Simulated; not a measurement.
# ε₂ of Al₂O₃ by r²SCAN, LDA and PBEsol

Corundum (Al₂O₃) in the trigonal space group R3̄c; a = 4.760 Å and c = 12.996 Å. The same cell was run with r²SCAN, LDA and PBEsol on 8 × 8 × 8 k-points with the bands interpolated in between, for independent particles. The plot shows ε₂ for a field across the optic axis.

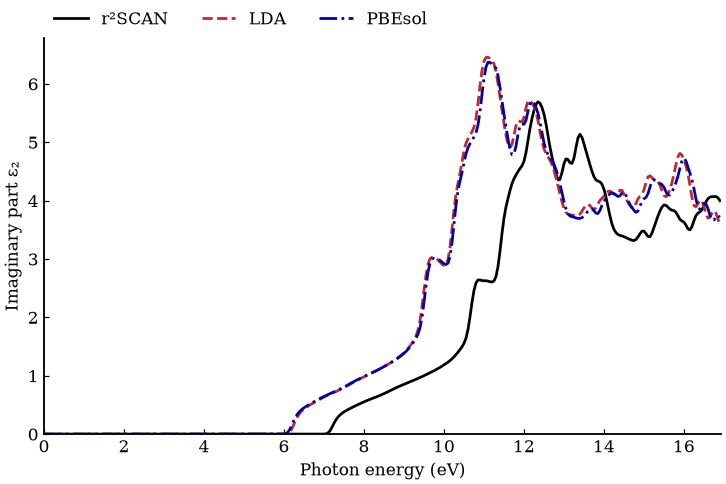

```
functional  smallest vertical gap (eV)  ε∞, field across the optic axis  one peak of ε₂ (eV)
    r²SCAN                        7.11                             3.06                 12.4
       LDA                        6.16                             3.39                 11.1
    PBEsol                        6.11                             3.39                 11.1
```

r²SCAN opens the widest vertical gap, 7.11 eV, 1.00 eV more than PBEsol, and has the lowest ε∞. Moved up by 1.20 eV, the curve of PBEsol stays within 13 % of the tallest peak from that of r²SCAN. The attraction between electron and hole is left out; with a gap this wide it binds excitons that shape the first part of a measured spectrum. Local fields are left out. All of these functionals as a rule give too small a gap.

Values given without a source come from calculations.

Measured cost of the runs behind these results (SCF, optical response and bands, Al2O3, 10 atoms, k-mesh 6×6×6, dense mesh 8×8×8), all on 8 threads of Arm Neoverse V2, shared host:

| level | cutoff | wall time |
| --- | --- | --- |
| PBEsol | 420 eV | 27 s |
| LDA | 420 eV | 27 s |
| r2SCAN | 500 eV | 45 s |
